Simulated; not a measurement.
# Geometry relaxation, with input and output: Sr3BiN

Sr3BiN (5 atoms in the cell), computed with DFT PBE, scalar-relativistic, plane waves, PAW, no spin polarisation.

The structure derives from a Materials Project entry. It belongs to a series of runs on one base structure; here: structure listed in a database for this formula (Pm-3m, No. 221). Figures and captions count atoms from 1; the log counts them from 0 in places.

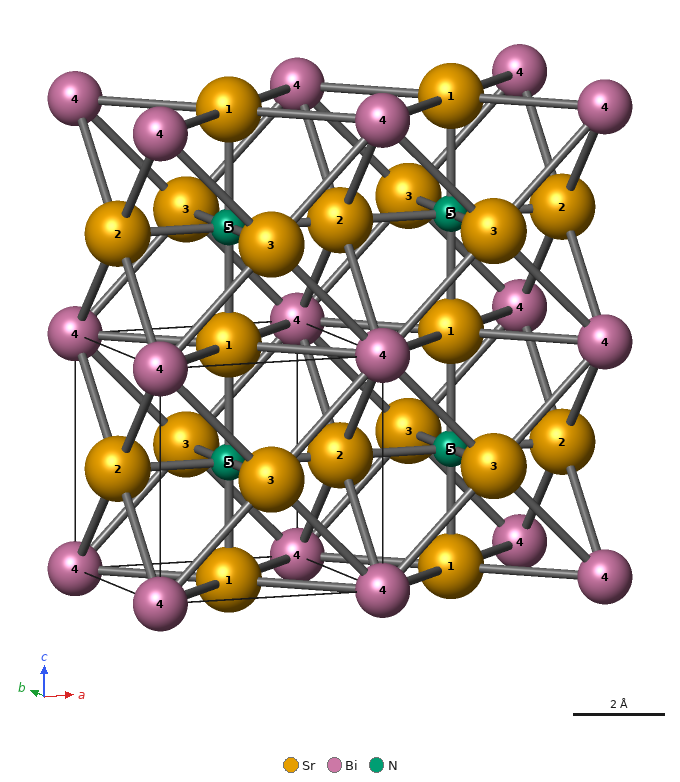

Fig. 1: The starting structure (ball-and-stick view of the cell of the calculation, repeated 2 × 1 × 2, seen slightly off an axis; atoms are numbered from 1 in the order of the input). An atom can appear more than once, as a periodic image.

The input
```yaml
crystal:
  lattice:
    - [5.23493993, 0.0, 0.0]
    - [0.0, 5.23493993, 0.0]
    - [0.0, 0.0, 5.23493993]
  atoms:
    - { symbol: Sr, position: [0.5, 0.5, 0.0] }
    - { symbol: Sr, position: [0.0, 0.5, 0.5] }
    - { symbol: Sr, position: [0.5, 0.0, 0.5] }
    - { symbol: Bi, position: [0.0, 0.0, 0.0] }
    - { symbol: "N", position: [0.5, 0.5, 0.5] }
basis:
  ecutwfc: 420
kpoints:
  mp_grid: { grid: [8, 8, 8] }
hamiltonian:
  xc: pbe
scf:
  occupations: { method: gaussian, width: 0.01 }
output:
  forces: true
  stress: true
  eigenvalues: true
relax:
  adjacent_minimum: "off"
  f_tol: 0.01
  max_steps: 80
  cell: { stress_tol: 0.05 }
```

Hardware: 1 thread of Arm Neoverse V2, 24 GiB of memory available, shared host.

Launched with:
```bash
dft run input.yaml --threads 1 --pin off --max-ram 2560MiB --backend cpu --events-out ev --progress --plain --runs-dir out
```

Log
```
Engine: dft, aarch64-unknown-linux-gnu
Pseudopotentials: kind: paw
Pseudopotential: Sr, paw, valence charge 10, recommended cutoff 420 eV (normal), Sr.paw
Pseudopotential: Bi, paw, valence charge 15, recommended cutoff 420 eV (normal), Bi.paw
Pseudopotential: N, paw, valence charge 5, recommended cutoff 420 eV (normal), N.paw
Functional definition: PBE
  parameter kappa = 0.804
  parameter beta = 0.06672455060314922
  exchange = pbe_x(kappa = kappa, mu = beta*pi^2/3)
  correlation = pbe_c(beta = beta)
Crystal: 5 atoms, lattice volume = 143.461 Å³
Basis set: ecut = 420 eV, 2801 PW (Γ), exchange–correlation on 72×72×72 points (8 copies of the dense FFT grid, shifted against one another)
Bands: 30, of which v1, the nominal top of the filled ones, is band 25 counted from 1 (24 counted from 0)
Symmetry: 48 space group operations
Space group: Pm-3m (ITA 221), of the structure as read, at distance tolerance 5.2e-5 Å
k-points: 35 of 512
Non-local potential: Sr, projectors of the file, l = 0: 3, l = 1: 2, l = 2: 2
Non-local potential: Bi, projectors of the file, l = 0: 2, l = 1: 2, l = 2: 2, l = 3: 2
Non-local potential: N, projectors of the file, l = 0: 2, l = 1: 2, l = 2: 1
PAW form: soft (Blöchl's): semilocal exchange-correlation on the pseudo side does not see the compensation charge
PAW one-centre angular grid: Sr, 110 points (default); XC on 64 Gauss nodes
PAW one-centre angular grid: Bi, 590 points (default); XC on 64 Gauss nodes
PAW one-centre angular grid: N, 110 points (default); XC on 64 Gauss nodes
Initial density: superposition of atomic densities (neutral atoms: chi_scale 0, normalization atom), corrected by the library's trained network
Initial wavefunctions: pseudopotential atomic-orbital guess
Functional: x = pbe(κ = 0.804, μ = 0.2195149727645171), c = pbe(β = 0.06672455060314922)
SCF iter   1: F=—  HF=-23417.578151 eV  |F-HF|=—  |Δ(HF+E_count)|=         —  Δρ=1.41e-3  dr2=7.90e-3  ethr=1.77e-3  ⟨swp⟩=10.4  Hψ=5820  notcnv=0
preconditioner: auto → Resta (q_TF=auto, 2.289 Å⁻¹)  ε∞=2.9  [insulator: Δε(μ)=0.284 eV  Ē_g=13.195 eV  σ=0.010 eV  W_gap=1.00  n_scr=26 (ndim 8)  ℏωp=18.1 eV  f_vac=0.000  D(μ)=0.00/eV (n_scr^D=0)  ε∞_Penn≈2.9]
SCF iter   2: F=—  HF=-23417.579153 eV  |F-HF|=—  |Δ(HF+E_count)|=   1.00e-3  Δρ=8.06e-4  dr2=1.94e-3  ethr=1.58e-5  ⟨swp⟩=3.3  Hψ=2890  notcnv=0  defer=35
SCF iter   3: F=—  HF=-23417.579185 eV  |F-HF|=—  |Δ(HF+E_count)|=   3.14e-5  Δρ=1.06e-3  dr2=2.21e-3  ethr=3.88e-6  ⟨swp⟩=3.1  Hψ=1616  notcnv=0  defer=35
SCF iter   4: F=—  HF=-23417.578811 eV  |F-HF|=—  |Δ(HF+E_count)|=   3.74e-4  Δρ=1.45e-4  dr2=3.40e-5  ethr=3.88e-6  ⟨swp⟩=2.3  Hψ=1377  notcnv=0  defer=35
SCF iter   5: F=—  HF=-23417.578604 eV  |F-HF|=—  |Δ(HF+E_count)|=   2.07e-4  Δρ=7.18e-5  dr2=8.07e-6  ethr=6.80e-8  ⟨swp⟩=2.0  Hψ=1785  notcnv=0  defer=35
SCF iter   6: F=—  HF=-23417.578607 eV  |F-HF|=—  |Δ(HF+E_count)|=   2.63e-6  Δρ=1.49e-5  dr2=3.49e-7  ethr=1.61e-8  ⟨swp⟩=2.0  Hψ=1295  notcnv=0  defer=35
SCF iter   7: F=-23417.578607 eV  HF=-23417.578607 eV  |F-HF|=6.08e-10  |Δ(HF+E_count)|=   2.19e-7  Δρ=3.56e-6  dr2=1.93e-8  ethr=2.00e-10  ⟨swp⟩=11.0  Hψ=4984  notcnv=0
SCF 1 converged in 7 iterations: F = -23417.578607 eV  dr2 = 1.93e-8
  greatest PAW one-centre occupation: 0.987 electrons in one spin orbital (limit 2), on the Sr atom at site 2 (counted from 0), in its partial waves of l = 0
relax step   1: F+E_penalty+E_count = -23417.57860680 eV  Δ(F+E_penalty+E_count) = +0.000e0 eV  max|allowed force component| = 3.032e-29 eV/Å  Δτ_max = 0.0000 Å  P = +0.381 GPa  Ω = 143.461 Å³  (7 SCF iters, dr2 threshold 1.00e-7 eV, accepted)
Crystal: 5 atoms, lattice volume = 145.401 Å³
Basis set: ecut = 420 eV, 2897 PW (Γ), exchange–correlation on 72×72×72 points (8 copies of the dense FFT grid, shifted against one another)
Initial density: handed on by an earlier stage of this run
Initial wavefunctions: those handed on with the density
iter 1 solved again at ethr=8.77e-6 eV; its pass at ethr=3.10e-3 eV (dr2=4.38e-3 eV) is discarded
SCF iter   1: F=—  HF=-23417.579842 eV  |F-HF|=—  |Δ(HF+E_count)|=         —  Δρ=1.18e-3  dr2=4.53e-3  ethr=8.77e-6  ⟨swp⟩=2.5  Hψ=5812  notcnv=0
preconditioner: auto → Resta (q_TF=auto, 2.284 Å⁻¹)  ε∞=2.9  [insulator: Δε(μ)=0.271 eV  Ē_g=13.174 eV  σ=0.010 eV  W_gap=1.00  n_scr=26 (ndim 8)  ℏωp=18.0 eV  f_vac=0.000  D(μ)=0.00/eV (n_scr^D=0)  ε∞_Penn≈2.9]
SCF iter   2: F=—  HF=-23417.579193 eV  |F-HF|=—  |Δ(HF+E_count)|=   6.49e-4  Δρ=9.99e-4  dr2=1.64e-3  ethr=8.77e-6  ⟨swp⟩=2.9  Hψ=1605  notcnv=0
SCF iter   3: F=—  HF=-23417.578920 eV  |F-HF|=—  |Δ(HF+E_count)|=   2.73e-4  Δρ=1.72e-4  dr2=1.29e-4  ethr=3.27e-6  ⟨swp⟩=2.2  Hψ=1449  notcnv=0
SCF iter   4: F=—  HF=-23417.578700 eV  |F-HF|=—  |Δ(HF+E_count)|=   2.20e-4  Δρ=6.98e-5  dr2=1.18e-5  ethr=2.58e-7  ⟨swp⟩=2.0  Hψ=1260  notcnv=0
SCF iter   5: F=—  HF=-23417.578701 eV  |F-HF|=—  |Δ(HF+E_count)|=   1.70e-6  Δρ=1.49e-5  dr2=4.07e-7  ethr=2.36e-8  ⟨swp⟩=3.0  Hψ=1678  notcnv=0
SCF iter   6: F=-23417.578701 eV  HF=-23417.578701 eV  |F-HF|=2.41e-8  |Δ(HF+E_count)|=   5.81e-8  Δρ=4.83e-6  dr2=4.50e-8  ethr=7.28e-10  ⟨swp⟩=6.4  Hψ=4832  notcnv=0
SCF 2 converged in 6 iterations: F = -23417.578701 eV  dr2 = 4.50e-8
  greatest PAW one-centre occupation: 0.987 electrons in one spin orbital (limit 2), on the Sr atom at site 1 (counted from 0), in its partial waves of l = 0
relax step   2: F+E_penalty+E_count = -23417.57870144 eV  Δ(F+E_penalty+E_count) = -9.464e-5 eV  max|allowed force component| = 1.097e-29 eV/Å  Δτ_max = 0.0000 Å  P = -0.213 GPa  Ω = 145.401 Å³  energy of the carried Pulay correction = -8.819e-4 eV  (6 SCF iters, dr2 threshold 3.64e-7 eV, accepted)
Crystal: 5 atoms, lattice volume = 144.699 Å³
iter 1 solved again at ethr=1.08e-6 eV; its pass at ethr=3.10e-3 eV (dr2=5.39e-4 eV) is discarded
SCF iter   1: F=—  HF=-23417.579838 eV  |F-HF|=—  |Δ(HF+E_count)|=         —  Δρ=4.22e-4  dr2=5.72e-4  ethr=1.08e-6  ⟨swp⟩=2.0  Hψ=5634  notcnv=0
preconditioner: auto → Resta (q_TF=auto, 2.285 Å⁻¹)  ε∞=2.9  [insulator: Δε(μ)=0.305 eV  Ē_g=13.186 eV  σ=0.010 eV  W_gap=1.00  n_scr=26 (ndim 8)  ℏωp=18.0 eV  f_vac=0.000  D(μ)=0.00/eV (n_scr^D=0)  ε∞_Penn≈2.9]
SCF iter   2: F=—  HF=-23417.579752 eV  |F-HF|=—  |Δ(HF+E_count)|=   8.54e-5  Δρ=3.50e-4  dr2=2.00e-4  ethr=1.08e-6  ⟨swp⟩=2.1  Hψ=1392  notcnv=0
SCF iter   3: F=—  HF=-23417.579719 eV  |F-HF|=—  |Δ(HF+E_count)|=   3.29e-5  Δρ=6.10e-5  dr2=1.63e-5  ethr=3.99e-7  ⟨swp⟩=2.0  Hψ=1326  notcnv=0
SCF iter   4: F=—  HF=-23417.579494 eV  |F-HF|=—  |Δ(HF+E_count)|=   2.25e-4  Δρ=2.62e-5  dr2=1.52e-6  ethr=3.25e-8  ⟨swp⟩=2.4  Hψ=1519  notcnv=0
SCF iter   5: F=-23417.579494 eV  HF=-23417.579494 eV  |F-HF|=3.34e-9  |Δ(HF+E_count)|=   2.01e-7  Δρ=5.20e-6  dr2=4.53e-8  ethr=2.27e-10  ⟨swp⟩=5.6  Hψ=5498  notcnv=0
SCF 3 converged in 5 iterations: F = -23417.579494 eV  dr2 = 4.53e-8
relax step   3: F+E_penalty+E_count = -23417.57949408 eV  Δ(F+E_penalty+E_count) = -7.926e-4 eV  max|allowed force component| = 4.155e-30 eV/Å  Δτ_max = 0.0000 Å  P = -0.003 GPa  Ω = 144.699 Å³  energy of the carried Pulay correction = -5.643e-4 eV  (5 SCF iters, dr2 threshold 1.14e-7 eV, accepted)
Initial wavefunctions: pseudopotential atomic-orbital guess (no wavefunctions were taken with the density)
iter 1 solved again at ethr=5.81e-7 eV; its pass at ethr=3.10e-3 eV (dr2=2.91e-4 eV) is discarded
SCF iter   1: F=—  HF=-23417.580287 eV  |F-HF|=—  |Δ(HF+E_count)|=         —  Δρ=3.10e-5  dr2=2.85e-7  ethr=5.81e-7  ⟨swp⟩=3.3  Hψ=9004  notcnv=0
eigensolver tolerance schedule: the retry pair's looser diagonalisation over-reported the residual by 1020.63 of it (diagonalisation noise at 0.24 of the residual, at the tolerance the schedule requests for it); recorded, not acted on — ethr = c·dr2/N_el stays at c = 1.0e-1
preconditioner: auto → Resta (q_TF=auto, 2.285 Å⁻¹)  ε∞=2.9  [insulator: Δε(μ)=0.294 eV  Ē_g=13.184 eV  σ=0.010 eV  W_gap=1.00  n_scr=26 (ndim 8)  ℏωp=18.0 eV  f_vac=0.000  D(μ)=0.00/eV (n_scr^D=0)  ε∞_Penn≈2.9]
SCF iter   2: F=—  HF=-23417.580099 eV  |F-HF|=—  |Δ(HF+E_count)|=   1.88e-4  Δρ=1.68e-5  dr2=2.33e-7  ethr=5.69e-10  ⟨swp⟩=3.6  Hψ=2675  notcnv=0
SCF iter   3: F=—  HF=-23417.580100 eV  |F-HF|=—  |Δ(HF+E_count)|=   9.52e-7  Δρ=1.00e-5  dr2=2.13e-8  ethr=4.66e-10  ⟨swp⟩=2.0  Hψ=1326  notcnv=0
SCF iter   4: F=—  HF=-23417.580101 eV  |F-HF|=—  |Δ(HF+E_count)|=   8.56e-7  Δρ=2.47e-6  dr2=3.20e-9  ethr=4.26e-11  ⟨swp⟩=2.0  Hψ=1345  notcnv=0
SCF iter   5: F=—  HF=-23417.580101 eV  |F-HF|=—  |Δ(HF+E_count)|=   4.23e-8  Δρ=4.71e-7  dr2=3.48e-10  ethr=6.40e-12  ⟨swp⟩=2.0  Hψ=1330  notcnv=0
SCF iter   6: F=-23417.580101 eV  HF=-23417.580101 eV  |F-HF|=2.18e-11  |Δ(HF+E_count)|=  1.86e-10  Δρ=1.30e-7  dr2=2.84e-11  ethr=1.00e-12  ⟨swp⟩=4.0  Hψ=4498  notcnv=0
SCF 4 converged in 6 iterations: F = -23417.580101 eV  dr2 = 2.84e-11
  greatest PAW one-centre occupation: 0.987 electrons in one spin orbital (limit 2), on the Sr atom at site 0 (counted from 0), in its partial waves of l = 0
relax step   4: F+E_penalty+E_count = -23417.58010083 eV  Δ(F+E_penalty+E_count) = -6.067e-4 eV  max|allowed force component| = 4.326e-30 eV/Å  Δτ_max = 0.0000 Å  P = +0.002 GPa  Ω = 144.699 Å³  stress off target by 2.39e-3 GPa  SCF on the basis re-selected at this cell (its energy is not comparable with the rows above)  (6 SCF iters)
```

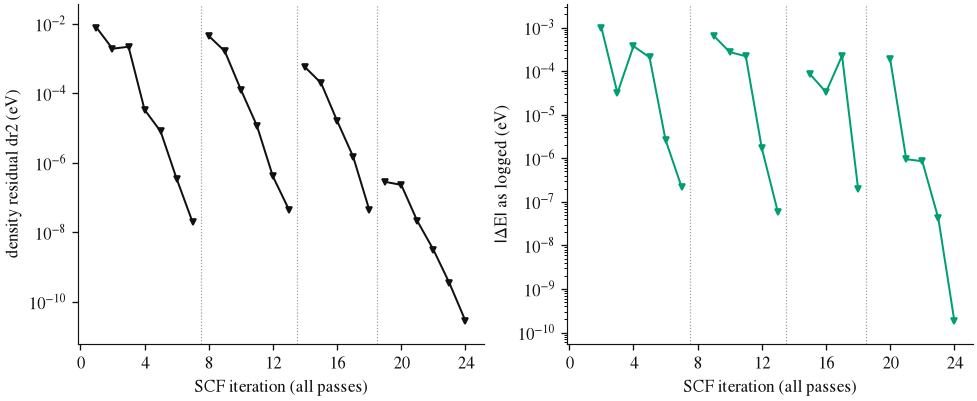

Fig. 2: Convergence of the self-consistent field: density residual dr2 and size of the energy change against the SCF iteration. The dotted lines part the SCF passes of the relaxation: geometry steps, rejected trials and re-solves on a re-selected basis. The passes take 7, 6, 5 and 6 iterations.

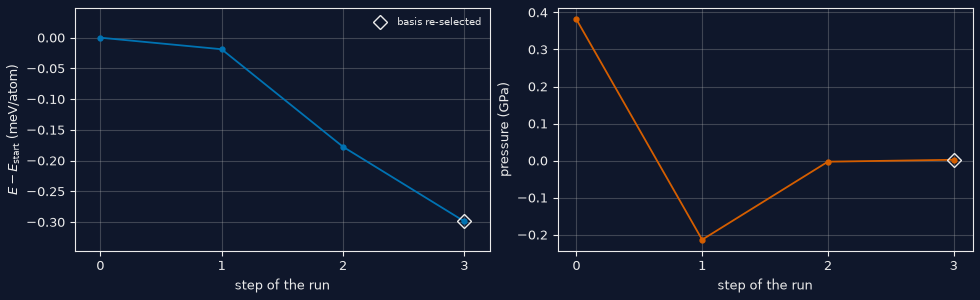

Fig. 3: Progress of the relaxation, step by step (the first geometry is step 0 here and step 1 in the log). The atoms keep their places relative to the cell (all moves are under 0.005 Å). Over 2 geometry steps the energy falls by 0.2 meV per atom. All forces vanish by symmetry, so only the cell relaxes. Pressure: 0.38 GPa at the start and 0.00 GPa at the end. A last SCF at the same geometry on a re-selected plane-wave basis shifts the energy by −0.1 meV per atom.

```
basis re-selected at this cell: Δ(F+E_penalty+E_count) = -6.067e-4 eV, ΔP = +0.005 GPa vs the last step (what re-selecting the basis moved, of the pressure what is left beyond the Pulay correction that the steps carried, after the strain that the cell walked since its last selection, with what the two solves' SCF thresholds leave and, on support functions, any second-order correction that the steps lacked; it is no measure of the basis error at this ecutwfc). This SCF's stress stands 2.39e-3 GPa from its target on what of the cell is left free (relax.cell.stress_tol is 5.00e-2 GPa) and its largest allowed force component is 4.33e-30 eV/Å (relax.f_tol is 1.00e-2 eV/Å): within both
SCF converged after 6 iterations
Free energy (F): -23417.580101 eV
Harris-Foulkes:  -23417.580101 eV  (|F-HF|=2.18e-11)
Internal energy: -23417.580101 eV  (E = F + TS)
E sigma→0 (E₀):  -23417.580101 eV
Fermi energy:    8.809025 eV
--- Per-component energies (eV) ---
  E_band       = -365.727088
  E_kinetic    = 1168.718847
  E_local      = -3683.638132  (includes V_loc(G=0)·N_el)
  E_nonlocal   = 1209.070152
  E_hartree    = 1037.460578
  E_xc         = -731.783588
  E_vxc        = -707.697306  (∫ρ·V_xc dr)
  E_paw        = -18874.562226  (= ΣΔE_a)
  E_vpaw       = -427.101270  (= ΣTr[D̂ρ^β])
  E_aug_tail   = -0.000360  (compensation charges beyond the density's cutoff)
  E_ewald      = -3542.845372
  E_smearing   = -0.000000  (= −TS)
  E_closure    = -0.000000  (closes the sum)
  Σ components = -23417.580101   (vs F -23417.580101, Δ=0.00e0)
--- Forces (eV/Å), atoms counted from 1 ---
  atom   1  Sr     0.00000000    -0.00000000     0.00000000
  atom   2  Sr     0.00000000     0.00000000    -0.00000000
  atom   3  Sr    -0.00000000     0.00000000     0.00000000
  atom   4  Bi     0.00000000    -0.00000000    -0.00000000
  atom   5  N      0.00000000     0.00000000     0.00000000
  max |Σ_I F_I| component: 7.36e-30 eV/Å
--- Stress (GPa, compression-positive) ---
        0.002389      -0.000000      -0.000000
       -0.000000       0.002389       0.000000
       -0.000000       0.000000       0.002389
  P = ⅓ Tr σ = 0.0024 GPa (0.024 kbar)
--- Band table (eV; the first three rows and the last of 35) ---
  k-point 0: bands = ["-26.4682", "-26.3764", "-26.3764", "-13.1671", "-13.1671", "-13.1671", "-13.1620", "-13.1620", "-8.7799", "-8.7799", "-8.7799", "-8.5366", "-8.5366", "-8.5366", "-8.1646", "-8.1646", "-8.1646", "-3.1829", "-1.4939", "7.7252", "7.7252", "7.7252", "8.6618", "8.6618", "8.6618", "8.9561", "8.9561", "9.0287", "10.0532", "10.0532"]
  k-point 1: bands = ["-26.4650", "-26.3795", "-26.3764", "-13.1674", "-13.1674", "-13.1671", "-13.1622", "-13.1617", "-8.7708", "-8.7686", "-8.7686", "-8.5402", "-8.5402", "-8.5382", "-8.1990", "-8.1723", "-8.1723", "-3.1199", "-1.4648", "7.2040", "7.6866", "7.6866", "8.1474", "8.4945", "8.4945", "9.0770", "9.1444", "9.9194", "10.1098", "10.3761"]
  k-point 2: bands = ["-26.4564", "-26.3880", "-26.3763", "-13.1681", "-13.1681", "-13.1671", "-13.1627", "-13.1611", "-8.7431", "-8.7377", "-8.7377", "-8.5522", "-8.5522", "-8.5419", "-8.2865", "-8.1914", "-8.1914", "-2.9659", "-1.3927", "6.4467", "7.5781", "7.5872", "7.5872", "8.2438", "8.2438", "9.4167", "9.5133", "10.2699", "11.0502", "11.0809"]
  k-point 34: bands = ["-26.4060", "-26.4060", "-26.4060", "-13.1673", "-13.1673", "-13.1673", "-13.1595", "-13.1595", "-9.0808", "-8.8237", "-8.8237", "-8.8237", "-8.3696", "-8.3696", "-8.3696", "-8.0457", "-8.0457", "-2.0147", "-1.2931", "6.3627", "6.3627", "6.3627", "7.0895", "7.0895", "7.0895", "10.5286", "10.5286", "10.5286", "11.5039", "12.0840"]
--- Relaxed structure (3 steps of the walk, 3 accepted, 1 SCFs on fresh bases) ---
  F+E_penalty+E_count = -23417.58010083 eV   max|allowed force component| = 4.326e-30 eV/Å   (the final SCF, on the basis selected at the relaxed cell)
  cell:  # Å, volume = 144.6994 Å³
    - [5.249954571767273, -3.8517815224844167e-34, -1.2839532962581574e-34]
    - [-3.2098048743553383e-34, 5.249954571767273, 6.419766481290787e-35]
    - [-1.925929944387236e-34, 6.419766481290787e-35, 5.249954571767273]
  atoms:
    - { symbol: Sr, position: [0.5, 0.5, 3.8322828023601725e-38] }
    - { symbol: Sr, position: [3.602345832177444e-36, 0.5, 0.5] }
    - { symbol: Sr, position: [0.5, -3.065826240017069e-37, 0.5] }
    - { symbol: Bi, position: [-4.0622197682822034e-36, 1.2263304960570365e-36, 1.3412989799058876e-37] }
    - { symbol: N, position: [0.5, 0.5, 0.5] }
```

Trajectory as extended XYZ (Å, eV, eV/Å), 4 frames, from step=1 to step=4
```
5
Lattice="5.2349 0.0000 0.0000 0.0000 5.2349 0.0000 0.0000 0.0000 5.2349" Properties=species:S:1:pos:R:3:forces:R:3 step=1 energy=-23417.57861 pressure_GPa=0.38
Sr    2.6175    2.6175    0.0000    0.0000   0.0000   0.0000
Sr    0.0000    2.6175    2.6175    0.0000   0.0000   0.0000
Sr    2.6175    0.0000    2.6175    0.0000   0.0000   0.0000
Bi    0.0000    0.0000    0.0000    0.0000   0.0000   0.0000
N     2.6175    2.6175    2.6175    0.0000   0.0000   0.0000
5
Lattice="5.2584 0.0000 0.0000 0.0000 5.2584 0.0000 0.0000 0.0000 5.2584" Properties=species:S:1:pos:R:3:forces:R:3 step=2 energy=-23417.57870 pressure_GPa=-0.21
Sr    2.6292    2.6292    0.0000    0.0000   0.0000   0.0000
Sr    0.0000    2.6292    2.6292    0.0000   0.0000   0.0000
Sr    2.6292    0.0000    2.6292    0.0000   0.0000   0.0000
Bi    0.0000    0.0000    0.0000    0.0000   0.0000   0.0000
N     2.6292    2.6292    2.6292    0.0000   0.0000   0.0000
5
Lattice="5.2500 0.0000 0.0000 0.0000 5.2500 0.0000 0.0000 0.0000 5.2500" Properties=species:S:1:pos:R:3:forces:R:3 step=3 energy=-23417.57949 pressure_GPa=-0.00
Sr    2.6250    2.6250    0.0000    0.0000   0.0000   0.0000
Sr    0.0000    2.6250    2.6250    0.0000   0.0000   0.0000
Sr    2.6250    0.0000    2.6250    0.0000   0.0000   0.0000
Bi    0.0000    0.0000    0.0000    0.0000   0.0000   0.0000
N     2.6250    2.6250    2.6250    0.0000   0.0000   0.0000
5
Lattice="5.2500 0.0000 0.0000 0.0000 5.2500 0.0000 0.0000 0.0000 5.2500" Properties=species:S:1:pos:R:3:forces:R:3 step=4 energy=-23417.58010 pressure_GPa=0.00
Sr    2.6250    2.6250    0.0000    0.0000   0.0000   0.0000
Sr    0.0000    2.6250    2.6250    0.0000   0.0000   0.0000
Sr    2.6250    0.0000    2.6250    0.0000   0.0000   0.0000
Bi    0.0000    0.0000    0.0000    0.0000   0.0000   0.0000
N     2.6250    2.6250    2.6250    0.0000   0.0000   0.0000
```

Results in brief

```tsv
quantity	value
outcome	converged
space group (tolerance 0.01 Å)	Pm-3m (221)
electrons treated	50
free energy	−23417.5801 eV
Fermi energy	8.809 eV
gap on the k-point mesh	0.29 eV
pressure	0.00 GPa
final volume	144.70 Å³
largest force (length of the vector) at the end	under 0.001 eV/Å
final cell	a = 5.250 Å, b = 5.250 Å, c = 5.250 Å, α = 90.00°, β = 90.00°, γ = 90.00°
wall time	39 s
peak memory	0.44 GiB
```

Remarks

Spin–orbit coupling is left out, which matters for Bi.
